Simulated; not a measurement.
# Which axis? Three views of YbMn₂Sb₂

YbMn₂Sb₂, trigonal, space group P3̄m1 (No. 164), with a = 4.320 Å and c = 7.028 Å. Cell and atoms were relaxed with PBEsol with D3(BJ) dispersion.

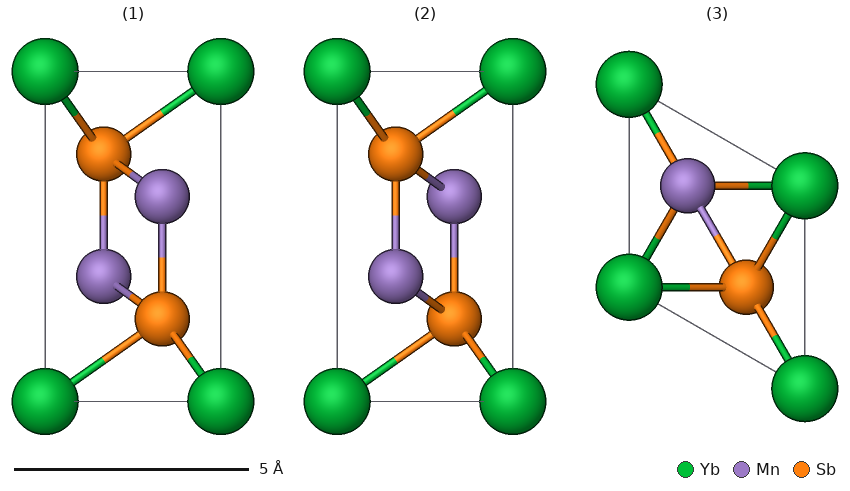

## Exercises

1. Which panel looks down c?

## Answers

1. Panel (3). Down c the outline of a hexagonal cell is a rhombus with angles of 60° and 120°, 4.32 Å on a side. The other two show rectangles of 3.74 by 7.03 Å, since a and b make an angle of 120° and so one of them is seen foreshortened.

Atoms that lie behind one another merge in such a view: the 12 balls drawn show at 8 places down a, 8 places down b and 6 places down c.

Cost of the run (cell relaxation, PBEsol+D3(BJ), spin-polarised, YbMn2Sb2, 5 atoms, k-mesh 9×9×4, cutoff 420 eV): 5.3 min of wall time on 8 threads of Arm Neoverse V1, shared host.
